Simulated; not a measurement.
# Charge state +1 of Ti_Mg in MgF2 (P4_2/mnm), part 2 of 2

Aim: the structure, spin and electronic states of Ti_Mg in MgF2 (P4_2/mnm) with charge +1. The model is a cell of 72 host atoms with 1 Mg taken out and 1 Ti put in.

Plane-wave PAW DFT, PBEsol; relaxation and single points of a defect supercell at fixed charge in a uniform background.

So far: The starting structure; Relaxing the atoms, PBEsol.

### Step 2. Relaxing the atoms, PBEsol (continued)

Level of this step: plane-wave PAW DFT, PBEsol; relaxation of all atoms of a defect supercell at fixed charge in a uniform background; PAW set soft_1.

Step by step:

| step | energy less that of the first step (eV) | largest force component (eV/Å) |
| --- | --- | --- |
| 1 | 0.0000 | 1.7701 |
| 2 | -0.6945 | 1.0834 |
| 3 | -1.2403 | 0.0729 |
| 4 | -1.2430 | 0.0144 |

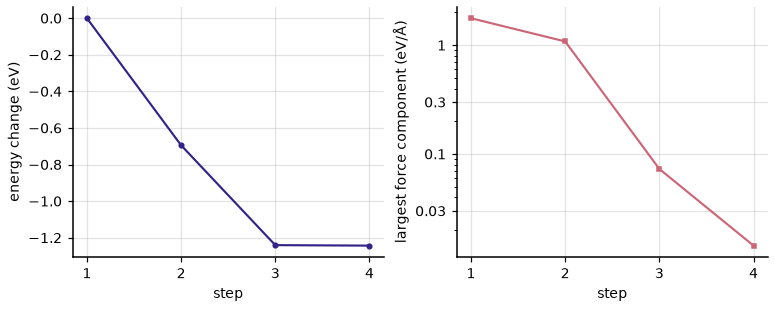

Energy and largest force along the relaxation.

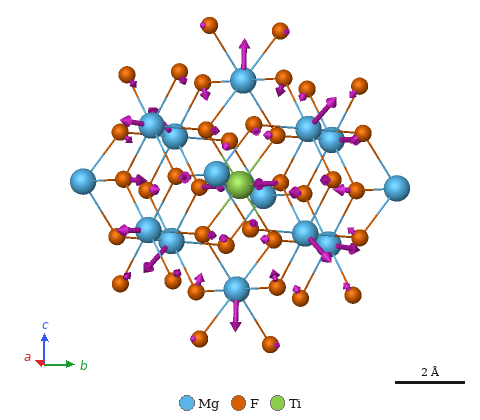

Displacements in the relaxation from the typed sites near the centre, exaggerated, the mean shift taken out; the longest in the cell stands for 0.07 Å.

The atoms that moved most (Å, from the sites as typed, ahead of the random displacement, the mean shift of all atoms taken out):

| atom | dx | dy | dz | length |
| --- | --- | --- | --- | --- |
| Mg13 | -0.039 | -0.039 | 0.037 | 0.066 |
| Mg61 | 0.039 | 0.039 | -0.037 | 0.066 |
| Mg67 | 0.039 | 0.039 | 0.037 | 0.066 |
| Mg7 | -0.039 | -0.039 | -0.036 | 0.066 |
| F15 | 0.042 | 0.041 | 0.000 | 0.059 |
| F71 | -0.042 | -0.042 | 0.000 | 0.059 |
| Mg62 | 0.000 | 0.000 | -0.048 | 0.048 |
| Mg56 | 0.000 | 0.000 | 0.048 | 0.048 |

The largest force component ends at 0.0144 eV/Å, within the tolerance of 0.02 eV/Å. The energy fell by 1.24 eV, counted from the randomly displaced start.

Neighbours of Ti68 at the end:

| atom | distance (Å) |
| --- | --- |
| F15 | 1.932 |
| F71 | 1.932 |
| F48 | 1.993 |
| F28 | 1.993 |
| F34 | 1.993 |
| F54 | 1.993 |
| Mg56 | 3.112 |
| Mg62 | 3.112 |

### Step 3. Single point

Defect states can disperse in a cell of this size, so the energy is taken again at a 2×2×2 shifted mesh, on the relaxed structure. This run also reports how far each state near the gap is spread, and the spin density at the nuclei.

The sampling is now a 2×2×2 shifted mesh.

Contents of qp1_M1.point/input.yaml:

```yaml
crystal:
  checkpoint: "../qp1_M1.relax.run"
  host: checkpoint
total_charge: 1
basis:
  ecutwfc: 420
  xc_grid: 2
hamiltonian:
  xc: pbesol
  pseudopotentials: { kind: paw, paw: { folder: soft_1 }, xc_functional: pbe }
kpoints:
  mp_grid: { grid: [2, 2, 2], shift: [0.5, 0.5, 0.5] }
magnetization:
  spin_polarized: true
  initial_magnetization: 1
  spin_locking: { lock_magnetization: hard }
scf:
  occupations: { method: fermi_dirac, width: 0.01 }
  max_iter: 80
output:
  forces: true
  eigenvalues: true
  charged_corrections:
    epsilon: [2.03, 2.03, 2.06]
    static_epsilon: [5.73, 5.73, 4.84]
    defect_position: [0.5, 0.5, 0.666667]
  eigenstates: { localisation: true }
  populations: true
  efg: {}
checkpoint:
  read: "../qp1_M1.relax.run"
  write: "../qp1_M1.point.run"
  compress: false
  write_wavefunctions: false
  write_every: 100000
```

On the command line:

```sh
$ dft run input.yaml --threads 4 --pin off --max-ram 15073MiB --backend cpu --events-out ev --progress --plain --runs-dir out
```

Numbers of over 12 decimals in the logs are rounded to 6 here.

Output:

```text
[...]
crystal.checkpoint: the structure is that of <dir>, a `relax` run, at its step 4: its result, under pbesol at a charge of 1 e; 72 atoms read, 1 with a starting moment; crystal.structure_sha256 for this input is
[...]
Crystal: 72 atoms, lattice volume = 791.292 Å³
Basis set: ecut = 420 eV, 15483 PW (Γ), exchange–correlation on 128×128×128 points (8 copies of the dense FFT grid, shifted against one another)
Bands: 361, of which v1, the nominal top of the filled ones, is band 289 counted from 1 (288 counted from 0)
Symmetry: 1 space group operations
[...]
k-points: 4 of 8 (time reversal used)
[...]
Stability of the state it starts from, as read at its close in the collinear treatment: not read negative (Ritz values of 1 − χ₀K, real part plus size of imaginary part, from 1.0 to 1.2, by its mixing steps under no symmetry); [...]
Starting moments: Σ|m| = 1 μB on 1 of 72 sites; this step starts from the density that it was given
[...]
iter 1 solved again at ethr=2.23e-8 eV; its pass at ethr=3.10e-3 eV (dr2=1.29e-4 eV) is discarded
[...]
SCF iter   4: F=-84997.732549 eV  HF=-84997.732549 eV  |F-HF|=6.84e-10  |Δ(HF+E_count)|=   1.84e-8  Δρ=7.00e-7 (↑7.00e-7 ↓2.58e-7)  dr2=2.30e-9  dr2_m=9.06e-10  M=1.000 μB ∫|m|=1.092 μB  ethr=3.86e-12  ⟨swp⟩=3.0  Hψ=6028  notcnv=0
SCF 1 converged in 4 iterations: F = -84997.732549 eV  dr2 = 2.30e-9
[...]
SCF converged after 4 iterations
Magnetization: 1.0000 μB (289.0000 up, 288.0000 down)
Absolute magnetization: 1.0852 μB (∫|ρ↑−ρ↓|, with the PAW one-centre terms)
[...]
Per-site moments (μB) at R_I (Å): [(4.587508067858866e-7, 0.820088), (6.31380267285103e-8, 0.817651), (2.6682971600263175e-5, 0.818278), [... 69 left out ...]
Free energy (F): -84997.732549 eV
[...]
Internal energy: -84997.732549 eV  (E = F + TS)
E sigma→0 (E₀):  -84997.732549 eV
Entropy (-TS):   -0.000000 eV (-0.000 meV/atom)
Fermi energy:    6.857419 (↑ 6.857419, ↓ 4.918464) eV
[...]
--- Forces (eV/Å), atoms counted from 1 ---
  atom   1  Mg    -0.00013117    -0.00092456    -0.00022922
  atom   2  Mg     0.00074505     0.00011614    -0.00001412
  [... 12 atoms left out ...]
  atom  15  F      0.01083384     0.01045347    -0.00051433
  [... 12 atoms left out ...]
  atom  28  F     -0.00034588    -0.00029045     0.01385311
  [... 4 atoms left out ...]
  atom  33  F     -0.00173424     0.00400573     0.00001669
  atom  34  F      0.00031212     0.00055963    -0.01375433
  [... 13 atoms left out ...]
  atom  48  F     -0.00017500    -0.00048062     0.01441459
  [... 5 atoms left out ...]
  atom  54  F     -0.00062144     0.00114086    -0.01399388
  [... 1 atom left out ...]
  atom  56  Mg     0.00000371    -0.00072377    -0.00191998
  [... 5 atoms left out ...]
  atom  62  Mg    -0.00034533    -0.00030280     0.00419724
  [... 5 atoms left out ...]
  atom  68  Ti     0.00010685     0.00106169    -0.00057172
  [... 2 atoms left out ...]
  atom  71  F     -0.01181767    -0.01115267     0.00175893
  [... 1 atom left out ...]
  max |Σ_I F_I| component: 1.40e-5 eV/Å
--- PAW observables at the nuclei: V_zz in 10²¹ V/m², potentials from the cell's mean, atoms counted from 1 ---
  [... 28 lines on atoms farther from the defect left out ...]
  atom  15  F  V_zz =    -4.992544   η = 0.8876   by run symmetry: allowed
            electrostatic potential = -734.473852 V   contact ρ = 3115.603514 e/Å³   contact ρ_s (e/Å³): all electrons -0.016163, valence -0.035089
  [... 24 lines on atoms farther from the defect left out ...]
  atom  28  F  V_zz =    -4.465853   η = 0.9995   by run symmetry: allowed
[...]
atom  33  F  V_zz =    -4.722702   η = 0.3277   by run symmetry: allowed
[...]
atom  34  F  V_zz =    -4.465952   η = 0.9994   by run symmetry: allowed
[...]
atom  48  F  V_zz =    -4.465243   η = 0.9990   by run symmetry: allowed
[...]
atom  54  F  V_zz =    -4.465475   η = 0.9992   by run symmetry: allowed
[...]
atom  56  Mg V_zz =    +0.747593   η = 0.2742   by run symmetry: allowed
[...]
atom  62  Mg V_zz =    +0.748042   η = 0.2745   by run symmetry: allowed
[...]
atom  68  Ti V_zz =    +6.753852   η = 0.2125   by run symmetry: allowed
[...]
atom  71  F  V_zz =    -4.994285   η = 0.8872   by run symmetry: allowed
[...]
F Makov-Payne    = n/a  (the rows are of the electrons' constant alone; dft place-levels tells what screens the charge)
[...]
--- Band table (eV; the first three rows and the last of 8) ---
[...]
[... further k-points left out ...]
--- Löwdin populations: 72 sites ---
  site symbol       q [e]    m [muB]
     0     Mg      8.3421     0.0000
     1     Mg      8.3414     0.0000
  [... 12 atoms left out ...]
    14      F      7.5884    -0.0098
  [... 12 atoms left out ...]
    27      F      7.6256     0.0072
  [... 4 atoms left out ...]
    32      F      7.7736     0.0003
    33      F      7.6256     0.0072
  [... 13 atoms left out ...]
    47      F      7.6256     0.0072
  [... 5 atoms left out ...]
    53      F      7.6257     0.0072
  [... 1 atom left out ...]
    55     Mg      8.3417     0.0026
  [... 5 atoms left out ...]
    61     Mg      8.3417     0.0026
  [... 5 atoms left out ...]
    67     Ti     10.5472     0.9753
  [... 2 atoms left out ...]
    70      F      7.5885    -0.0098
  [... 1 atom left out ...]
  spilling = 0.004147 (of n_electrons = 577.000000)
```

It took 3 min on 4 threads of Arm Neoverse V2, shared host; peak memory 5.4 GiB.

Under PBEsol at a 2×2×2 shifted mesh the largest force component on this structure is 0.01 eV/Å.

States next to the filling edge at the first k-point, on the run's own zero (eigenstates.tsv). The participation number counts the atoms that a state is spread over, of 72; bands count from 0.

| spin | band | energy (eV) | occupation | participation | largest share on | share |
| --- | --- | --- | --- | --- | --- | --- |
| down | 282 | 2.010 | 1.00 | 33.3 | F24 | 0.05 |
| down | 283 | 2.015 | 1.00 | 26.9 | F33 | 0.06 |
| down | 284 | 2.079 | 1.00 | 34.4 | F17 | 0.05 |
| down | 285 | 2.084 | 1.00 | 23.8 | F11 | 0.07 |
| down | 286 | 2.115 | 1.00 | 21.4 | F21 | 0.06 |
| down | 287 | 2.290 | 1.00 | 37.4 | F24 | 0.04 |
| down | 288 | 7.545 | 0.00 | 1.5 | Ti68 | 0.81 |
| down | 289 | 7.639 | 0.00 | 1.5 | Ti68 | 0.82 |
| down | 290 | 8.546 | 0.00 | 1.5 | Ti68 | 0.81 |
| down | 291 | 9.605 | 0.00 | 1.9 | Ti68 | 0.71 |
| down | 292 | 9.780 | 0.00 | 1.7 | Ti68 | 0.76 |
| up | 283 | 2.015 | 1.00 | 26.9 | F33 | 0.06 |
| up | 284 | 2.079 | 1.00 | 34.5 | F17 | 0.05 |
| up | 285 | 2.084 | 1.00 | 23.8 | F11 | 0.07 |
| up | 286 | 2.114 | 1.00 | 21.4 | F21 | 0.06 |
| up | 287 | 2.290 | 1.00 | 37.4 | F24 | 0.04 |
| up | 288 | 6.696 | 1.00 | 1.5 | Ti68 | 0.82 |
| up | 289 | 7.019 | 0.00 | 1.5 | Ti68 | 0.81 |
| up | 290 | 7.114 | 0.00 | 1.5 | Ti68 | 0.82 |
| up | 291 | 9.100 | 0.00 | 1.8 | Ti68 | 0.74 |
| up | 292 | 9.419 | 0.00 | 1.7 | Ti68 | 0.76 |
| up | 293 | 9.857 | 0.00 | 70.3 | F15 | 0.02 |

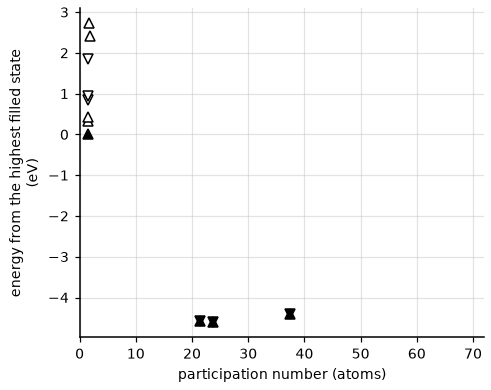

States next to the filling edge at the first k-point: energy against spread. Filled marks are occupied, open marks empty; triangles up and down are the spins.

Under PBEsol at the first k-point of a 2×2×2 shifted mesh, the highest filled state is spin up, spread over 1 of 72 atoms, and the lowest empty one, 0.32 eV above it, is spin up, spread over 2 of 72 atoms.

Valence electrons by atom (Löwdin), nearest atoms first, with the excess over far atoms of the same element, which can also hold differences between inequivalent host sites (the log counts sites from 0):

| atom | distance from the centre (Å) | electrons | excess |
| --- | --- | --- | --- |
| Ti68 | 0.01 | 10.547 | - |
| F71 | 1.93 | 7.588 | -0.186 |
| F15 | 1.94 | 7.588 | -0.186 |
| F28 | 1.99 | 7.626 | -0.149 |
| F34 | 1.99 | 7.626 | -0.149 |
| F48 | 2.00 | 7.626 | -0.149 |
| F54 | 2.00 | 7.626 | -0.149 |
| Mg62 | 3.11 | 8.342 | 0.000 |

The largest moments in the atoms' spheres: Ti68 0.68, F15 -0.01, F71 -0.01, F34 0.01, F48 0.01, F54 0.01 μB.

Contact couplings A = (2/3) μ0 ge μB gN μN ρs / (2S h), for each element's most abundant magnetic isotope:

| atom | isotope | distance from the centre (Å) | contact spin density (e/Å³) | A (MHz) |
| --- | --- | --- | --- | --- |
| Ti68 | 47Ti | 0.01 | -0.704 | 26.3 |
| F54 | 19F | 2.00 | -0.0235 | -14.6 |
| F48 | 19F | 2.00 | -0.0235 | -14.6 |
| F28 | 19F | 1.99 | -0.0235 | -14.6 |
| F34 | 19F | 1.99 | -0.0235 | -14.6 |
| F15 | 19F | 1.94 | -0.0162 | -10.1 |
| F71 | 19F | 1.93 | -0.0161 | -10.1 |
| Mg62 | 25Mg | 3.11 | 0.0472 | -1.9 |
| Mg56 | 25Mg | 3.11 | 0.0472 | -1.9 |
| F22 | 19F | 4.77 | 0.00300 | 1.9 |

From the caveats of place-levels on the PBEsol run of this state at a 2×2×2 shifted mesh, each cut to its opening words:

- charge +1 (1 μB): its alignment with the host at atomic sites is doubtful: the mean over the far sites moves by +0.0663 eV from their farther parts to their nearer, more than [...]
- charge +1 (1 μB): its displacements don't fall off away from the defect: farther atoms stand 0.014 Å off the host's places
- charge +1 (1 μB): flagged: stability check not made

### Step 4. Results

```yaml
charge: +1
total_moment: 1.00 μB, locked in the input
energy_gained_in_the_first_finished_relaxation_of_this_state_as_set_up: 1.24 eV, from the randomly displaced start
largest_displacement_from_the_ideal_sites: 0.07 Å
neighbours_of_ti68: F 1.93, F 1.93, F 1.99, F 1.99, F 1.99, F 1.99 Å
correction_by_place_levels_image_charge_and_alignment_pbesol: 0.52 eV
move_of_ti68_off_its_site: 0.00 Å
highest_filled_state_at_the_first_k_point: spin up, spread over 1 of 72 atoms
lowest_empty_state_at_the_first_k_point: 0.32 eV above it, spin up, spread over 2 of 72 atoms
largest_moment_in_an_atom_s_sphere: 0.68 μB on Ti68
largest_contact_hyperfine_coupling: 26 MHz (47Ti, Ti68)
```

What this shows: At charge +1 the cell relaxes by 1.24 eV from its start (a figure that depends in part on that start) in its first finished relaxation; after the last one (PBEsol) atoms stand up to 0.07 Å from the ideal sites; at the first k-point the highest filled state is spread over 1 of 72 atoms and the lowest empty one lies 0.32 eV above it. place-levels (PBEsol) holds charge +1 at 1 μB, and puts (+2/+1) at 2.40 eV and (+1/0) at 5.23 eV above the valence top, with a gap of 6.89 eV. The energy fell by 1.243 eV from the randomly displaced start; against the sites as typed, Mg13 ends farthest off, by 0.07 Å, once the mean shift is taken out. Against a neutral run at the same places, place-levels reads the difference in charge as narrow (1.02 Å where it is widest against the cell, wide from 1.59 Å); the carrier so read can be that of either run. Keep in mind: PBEsol makes the gap too small and tends to spread out bound carriers.

[Logs are printed without paths, hosts, clocks, repeated set-up lines and the standing remarks that a program may print on its own settings, such as how far it seeks lower states.]

[Hosts, paths, dates, database ids (printed as entryN), source tags and the programs' standing remarks are cut or masked in the printed files.]

[A defect's name tells the site on which it was built; relaxed atoms can leave that site.]

[For some hosts the program warned that the k-mesh of the response run may be too coarse for force constants and the static dielectric constant; such warnings are not shown here.]
